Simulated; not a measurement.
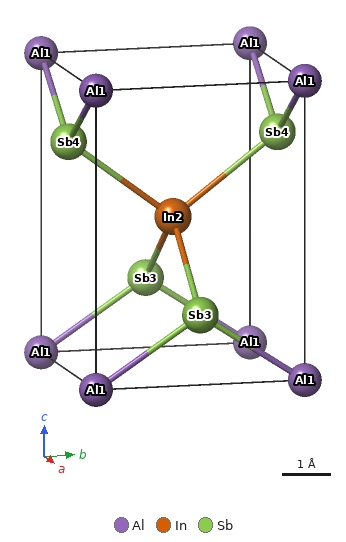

Figure 1. The input geometry (ball-and-stick view of the cell of the calculation, seen slightly off an axis; atoms are numbered from 1 in the order of the input). Near neighbours in the crystal (not all of them lie inside the picture): Al has 4 Sb at 2.70 Å; In has 4 Sb at 2.82 Å; Sb has 2 Al at 2.70 Å and 2 In at 2.82 Å.

# Single-point calculation of AlInSb2

AlInSb2 (P-4m2, 4 atoms in the cell), computed with DFT PBE, scalar-relativistic, plane waves, PAW, no spin polarisation.

The structure derives from a Materials Project entry. Figures and captions count atoms from 1; the log counts them from 0 in places.

Input:
```yaml
crystal:
  lattice:
    - [4.50616554, 0.0, 0.0]
    - [0.0, 4.50616554, 0.0]
    - [0.0, 0.0, 6.34882299]
  atoms:
    - { symbol: Al, position: [0.0, 0.0, 0.0] }
    - { symbol: In, position: [0.5, 0.5, 0.5] }
    - { symbol: Sb, position: [0.0, 0.5, 0.23336537] }
    - { symbol: Sb, position: [0.5, 0.0, 0.76663463] }
basis:
  ecutwfc: 350.0
kpoints:
  mp_grid: { grid: [4, 4, 4] }
hamiltonian:
  xc: pbe
scf:
  occupations: { method: gaussian, width: 0.05 }
output:
  forces: true
  stress: true
  eigenvalues: true
```

Run as:
```bash
dft run input.yaml --threads 1 --pin off --max-ram 2560MiB --backend cpu --events-out ev --progress --plain --runs-dir out
```

Log:
```
Warning: basis.ecutwfc = 350 eV is below the records' recommended 420 eV, and the density's cutoff is lower with it unless basis.ecutrho_ratio is high enough to keep the records' density cutoff: compare with a run at a higher cutoff
Engine: dft, aarch64-unknown-linux-gnu
Pseudopotentials: kind: paw
Pseudopotential: Al, paw, valence charge 3, recommended cutoff 420 eV (normal), Al.paw
Pseudopotential: In, paw, valence charge 13, recommended cutoff 420 eV (normal), In.paw
Pseudopotential: Sb, paw, valence charge 15, recommended cutoff 420 eV (normal), Sb.paw
Functional definition: PBE
  parameter kappa = 0.804
  parameter beta = 0.06672455060314922
  exchange = pbe_x(kappa = kappa, mu = beta*pi^2/3)
  correlation = pbe_c(beta = beta)
Crystal: 4 atoms, lattice volume = 128.916 Å³
Basis set: ecut = 350 eV, 1923 PW (Γ), exchange–correlation on 60×60×80 points (8 copies of the dense FFT grid, shifted against one another)
Bands: 28, of which v1, the nominal top of the filled ones, is band 23 counted from 1 (22 counted from 0)
Symmetry: 8 space group operations
Space group: P-4m2 (ITA 115), of the structure as read, at distance tolerance 5.1e-5 Å
k-points: 18 of 64 (time reversal used)
Non-local potential: Al, projectors of the file, l = 0: 2, l = 1: 2, l = 2: 1
Non-local potential: In, projectors of the file, l = 0: 2, l = 1: 2, l = 2: 2, l = 3: 2
Non-local potential: Sb, projectors of the file, l = 0: 2, l = 1: 2, l = 2: 2, l = 3: 2
PAW form: soft (Blöchl's): semilocal exchange-correlation on the pseudo side does not see the compensation charge
PAW one-centre angular grid: Al, 110 points (default); XC on 64 Gauss nodes
PAW one-centre angular grid: In, 590 points (default); XC on 64 Gauss nodes
PAW one-centre angular grid: Sb, 590 points (default); XC on 64 Gauss nodes
Initial density: superposition of atomic densities (neutral atoms: chi_scale 0, normalization atom), corrected by the library's trained network
Initial wavefunctions: pseudopotential atomic-orbital guess
Functional: x = pbe(κ = 0.804, μ = 0.2195149727645171), c = pbe(β = 0.06672455060314922)
SCF iter   1: F=—  HF=-19104.760816 eV  |F-HF|=—  |Δ(HF+E_count)|=         —  Δρ=1.51e-3  dr2=5.33e-3  ethr=1.77e-3  ⟨swp⟩=7.5  Hψ=2395  notcnv=0
preconditioner: auto → Resta (q_TF=auto, 2.298 Å⁻¹)  ε∞=3.2  [insulator: Δε(μ)=0.447 eV  Ē_g=11.338 eV  σ=0.050 eV  W_gap=1.00  n_scr=28 (ndim 8)  ℏωp=16.7 eV  f_vac=0.061  D(μ)=0.00/eV (n_scr^D=0)  ε∞_Penn≈3.2]
SCF iter   2: F=—  HF=-19104.757198 eV  |F-HF|=—  |Δ(HF+E_count)|=   3.62e-3  Δρ=8.45e-4  dr2=1.72e-3  ethr=1.16e-5  ⟨swp⟩=2.1  Hψ=905  notcnv=0  defer=1
SCF iter   3: F=—  HF=-19104.757240 eV  |F-HF|=—  |Δ(HF+E_count)|=   4.21e-5  Δρ=4.47e-4  dr2=2.31e-4  ethr=3.73e-6  ⟨swp⟩=2.1  Hψ=731  notcnv=0  defer=1
SCF iter   4: F=—  HF=-19104.757212 eV  |F-HF|=—  |Δ(HF+E_count)|=   2.80e-5  Δρ=1.68e-4  dr2=3.78e-5  ethr=5.02e-7  ⟨swp⟩=2.0  Hψ=709  notcnv=0  defer=1
SCF iter   5: F=—  HF=-19104.757161 eV  |F-HF|=—  |Δ(HF+E_count)|=   5.14e-5  Δρ=5.94e-5  dr2=4.76e-6  ethr=8.21e-8  ⟨swp⟩=2.1  Hψ=901  notcnv=0  defer=1
SCF iter   6: F=—  HF=-19104.757162 eV  |F-HF|=—  |Δ(HF+E_count)|=   1.22e-6  Δρ=2.66e-5  dr2=8.21e-7  ethr=1.03e-8  ⟨swp⟩=2.0  Hψ=901  notcnv=0  defer=1
SCF iter   7: F=-19104.757163 eV  HF=-19104.757163 eV  |F-HF|=5.26e-8  |Δ(HF+E_count)|=   4.27e-7  Δρ=3.77e-6  dr2=2.29e-8  ethr=2.17e-10  ⟨swp⟩=7.3  Hψ=2353  notcnv=0
SCF 1 converged in 7 iterations: F = -19104.757163 eV  dr2 = 2.29e-8
  greatest PAW one-centre occupation: 0.995 electrons in one spin orbital (limit 2), on the Sb atom at site 3 (counted from 0), in its partial waves of l = 2
```

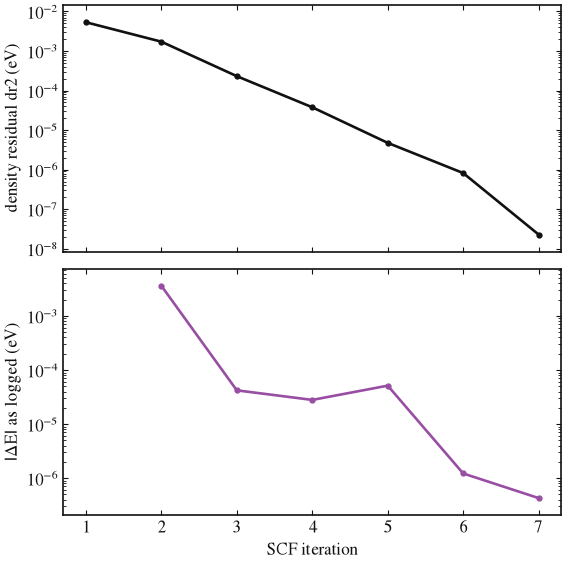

Figure 2. Convergence of the self-consistent field: density residual dr2 and size of the energy change against the SCF iteration. The residual falls at every step.

```
SCF converged after 7 iterations
Free energy (F): -19104.757163 eV
Harris-Foulkes:  -19104.757163 eV  (|F-HF|=5.26e-8)
Internal energy: -19104.757163 eV  (E = F + TS)
E sigma→0 (E₀):  -19104.757163 eV
Fermi energy:    6.828117 eV
--- Per-component energies (eV) ---
  E_band       = -478.234471
  E_kinetic    = 679.820757
  E_local      = -5306.767498  (includes V_loc(G=0)·N_el)
  E_nonlocal   = 1104.058885
  E_hartree    = 2333.088508
  E_xc         = -530.685580
  E_vxc        = -319.272016  (∫ρ·V_xc dr)
  E_paw        = -13776.383816  (= ΣΔE_a)
  E_vpaw       = -1302.256043  (= ΣTr[D̂ρ^β])
  E_aug_tail   = 0.000048  (compensation charges beyond the density's cutoff)
  E_ewald      = -3607.888466
  E_smearing   = -0.000000  (= −TS)
  E_closure    = 0.000000  (closes the sum)
  Σ components = -19104.757163   (vs F -19104.757163, Δ=0.00e0)
--- Forces (eV/Å), atoms counted from 1 ---
  atom   1  Al    -0.00000000     0.00000000     0.00000000
  atom   2  In    -0.00000000     0.00000000     0.00000000
  atom   3  Sb     0.00000000     0.00000000    -0.09537610
  atom   4  Sb     0.00000000     0.00000000     0.09537610
  max |Σ_I F_I| component: 4.16e-17 eV/Å
--- Stress (GPa, compression-positive) ---
        1.406091       0.000000      -0.000000
        0.000000       1.406091       0.000000
       -0.000000       0.000000       0.995719
  P = ⅓ Tr σ = 1.2693 GPa (12.693 kbar)
--- Band table (eV; the first three rows and the last of 18) ---
  k-point 0: bands = ["-21.7783", "-21.7783", "-21.7706", "-21.7692", "-21.7616", "-21.7616", "-21.7538", "-21.7533", "-21.7461", "-21.7439", "-7.8924", "-7.8327", "-7.8327", "-7.7846", "-7.7714", "-3.9937", "-2.0874", "0.9619", "4.3547", "4.3547", "6.4450", "6.6016", "6.6016", "7.0509", "7.9356", "8.0101", "9.6224", "9.6224"]
  k-point 1: bands = ["-21.7781", "-21.7781", "-21.7704", "-21.7693", "-21.7616", "-21.7616", "-21.7537", "-21.7533", "-21.7458", "-21.7441", "-7.8930", "-7.8329", "-7.8329", "-7.7840", "-7.7713", "-3.8093", "-2.5436", "1.6605", "4.5498", "4.5498", "4.9130", "6.0801", "6.0801", "7.7754", "8.2393", "8.8425", "9.2346", "10.4042"]
  k-point 2: bands = ["-21.7781", "-21.7781", "-21.7699", "-21.7698", "-21.7618", "-21.7618", "-21.7536", "-21.7535", "-21.7454", "-21.7446", "-7.8937", "-7.8331", "-7.8331", "-7.7835", "-7.7714", "-3.3184", "-3.2457", "2.8728", "3.4510", "4.9301", "4.9301", "5.4531", "5.4531", "8.0295", "8.2682", "9.2903", "9.5547", "11.8626"]
  k-point 17: bands = ["-21.7794", "-21.7778", "-21.7667", "-21.7667", "-21.7644", "-21.7610", "-21.7506", "-21.7506", "-21.7461", "-21.7461", "-7.8785", "-7.8785", "-7.8053", "-7.7897", "-7.7733", "-2.0712", "-2.0712", "1.0905", "1.1407", "3.6318", "3.8079", "3.9443", "3.9443", "10.3281", "10.6053", "10.6053", "10.6666", "10.9497"]
```

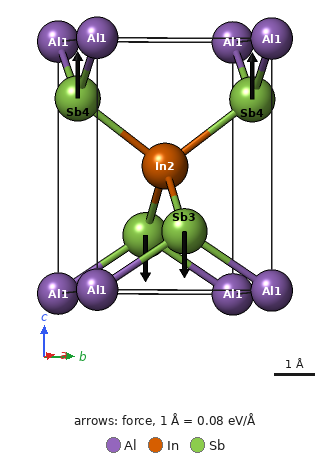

Figure 3. Forces on the atoms as black arrows (ball-and-stick view of the cell of the calculation, seen at an oblique angle; atoms are numbered from 1 in the order of the input). The largest act on Sb3, Sb4 (0.10 eV/Å). The geometry is not a stationary point of this energy.

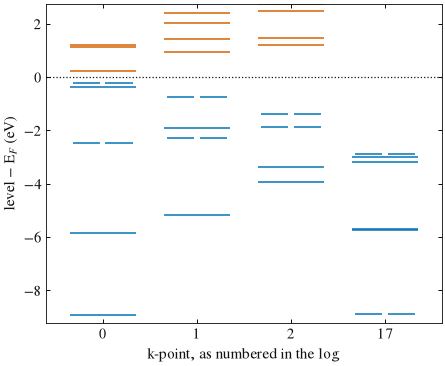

Figure 4. Kohn–Sham levels near the Fermi level (dotted) at the few k-points that the log prints; levels within 0.02 eV of each other stand side by side. Among these points the highest filled and lowest empty levels are 0.45 eV apart, which is the gap on the mesh.

Key numbers:

```csv
quantity,value
outcome,converged
space group (tolerance 0.01 Å),P-4m2 (115)
electrons treated,46
free energy,−19104.7572 eV
Fermi energy,6.828 eV
gap on the k-point mesh,0.45 eV
pressure,1.27 GPa
largest force (length of the vector),0.095 eV/Å
hardware,"1 thread of Arm Neoverse V2, 24 GiB of memory available, shared host"
wall time,4.5 s
peak memory,0.33 GiB
```

The program warns: the cutoff is below the recommended one.
